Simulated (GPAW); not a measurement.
Consider CaF2 (Fluorite, Fm-3m).

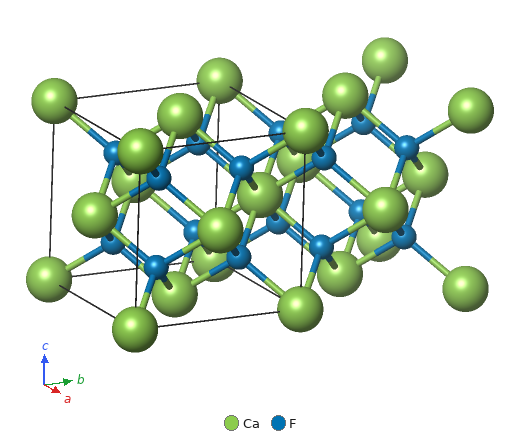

The structure (calcium green, fluorine blue). 1×2×1 conventional cells are drawn. Some periodic images of atoms are drawn too.

```xyz
3
Lattice="0.0000 2.7310 2.7310 2.7310 0.0000 2.7310 2.7310 2.7310 0.0000" Properties=species:S:1:pos:R:3 pbc="T T T"
Ca    0.0000    0.0000    0.0000
F     4.0965    4.0965    4.0965
F     1.3655    1.3655    1.3655
```

Absorber: atom 2, with 4 Ca at 2.37 Å (tetrahedral, site symmetry -43m). Method: GPAW, revPBE, full core hole (charged cell), 18-atom cell with 6.7 Å between holes, 3×3×3 k points, dipole transitions, Gaussian full width 0.9 eV up to 4 eV, rising linearly to 3.5 eV at 25 eV.

**Question.** What does the F K edge look like?

Main maxima up to 24 eV above the zero (height): 1.1 eV (2.09), 2.8 eV (2.51), 7.6 eV (1.44), 10.0 eV (1.30) and 15.2 eV (0.95). A K edge sees empty p states on the absorber. The total-energy difference plus the lowest empty eigenvalue puts the zero at 696.76 eV. One term is added: -9.97 eV, since the hole is spin-paired here and a spin-polarised one costs that much less in the free atom (computed apart). The photon energy is then 686.79 eV. The functional and the charged cell's background leave an error of a few eV in such absolute values.

The F K spectrum (energy from the lowest empty level; intensity scaled to a mean of 1 over the first 20 eV):

```
E (eV)  intensity
  -2.0       0.00
  -0.5       0.00
   1.0       2.06
   2.5       2.05
   4.0       0.48
   5.5       0.56
   7.0       1.20
   8.5       1.09
  10.0       1.30
  11.5       0.81
  13.0       0.69
  14.5       0.90
  16.0       0.92
  17.5       0.91
  19.0       0.81
  20.5       0.58
  22.0       0.44
  23.5       0.52
  25.0       0.89
  26.5       1.32
  28.0       1.52
  29.5       1.43
```

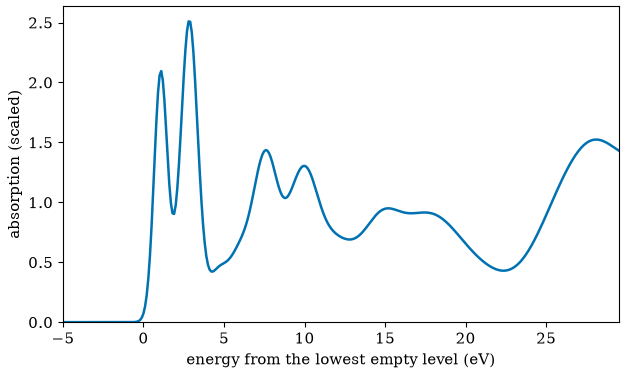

The F K edge.

The mesh is coarse (0.38 Å⁻¹ between points), so small maxima may be mesh ripples. The structure is a published determination, not relaxed.

Wall times of the underlying runs (GPAW, revPBE, CaF2, cutoff 500 eV), all on 4 MPI ranks of Arm Neoverse V2, shared host:

| run | atoms | k-mesh | spectrum's k-mesh | empty bands | core hole | wall time |
| --- | --- | --- | --- | --- | --- | --- |
| SCF | 3 | 8×8×8 | – | – | – | 4 s |
| core-level spectrum | 18 | 3×2×3 | 3×3×3 | 148 | FCH | 2.5 min |

[Banner, clock and machine lines of the logs are left out without a mark of their own.]

[Logs are printed without paths, hosts, clocks, repeated set-up lines and the standing remarks that a program may print on its own settings, such as how far it seeks lower states.]

[Hosts, paths, dates, database ids (printed as entryN), source tags and the programs' standing remarks are cut or masked in the printed files.]

[Lists of maxima count a maximum above −3 eV only where it reaches 4 % of the highest in the window and stands out from its surroundings by 2 % of it (1.5 % where it reaches 55 %); shoulders and weaker maxima are passed over, and of the rest the first, up to two pre-edge ones and the few strongest are named.]
